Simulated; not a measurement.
# Ru on the Ge site in Ge₃N₄: how the atoms around it move

Ru on the Ge site in Ge₃N₄, a crystal with space group P6₃/m: charge state +1, in a supercell of 56 atoms whose total spin moment was set to 3 μB. The atoms were relaxed with PBEsol.

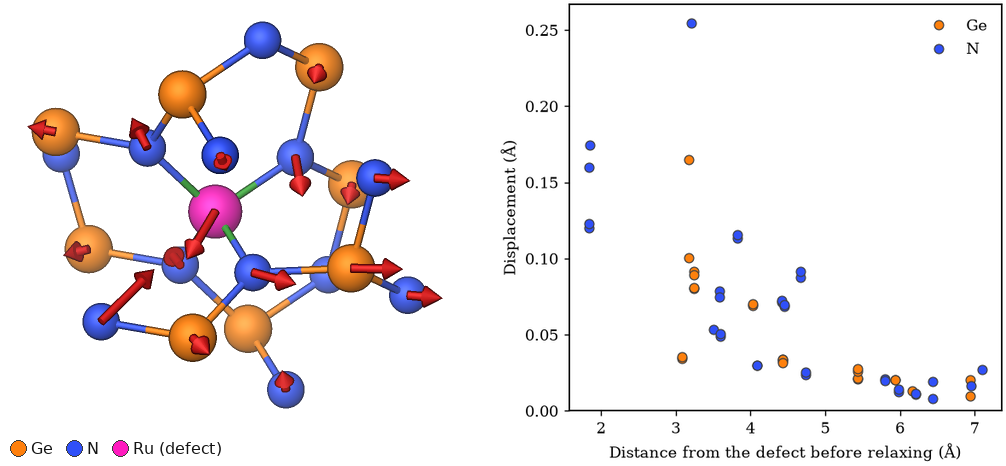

Left: the surroundings of the defect before relaxing, with arrows 6 times as long as the displacements. Right: how far each other atom moves.

The nearest neighbours of the Ru atom are four N. Their distance from it grows from 1.84 to 1.91 Å on average. They don't all do so alike: afterwards they lie between 1.84 and 1.95 Å away. Ru itself leaves the site's centre by 0.21 Å. The largest displacement of another atom is 0.25 Å; beyond 4.0 Å, half the shortest distance between a defect and its periodic image, no atom moves by more than 0.10 Å.

Measured cost: 3.8 min on 4 threads of Intel Xeon Platinum 8259CL at 2.50GHz (Skylake/Cascade Lake), shared host (relaxation of atoms, PBEsol, spin-polarised, Ge23RuN32, 56 atoms, charge +1, k-mesh 1×1×1, cutoff 420 eV).
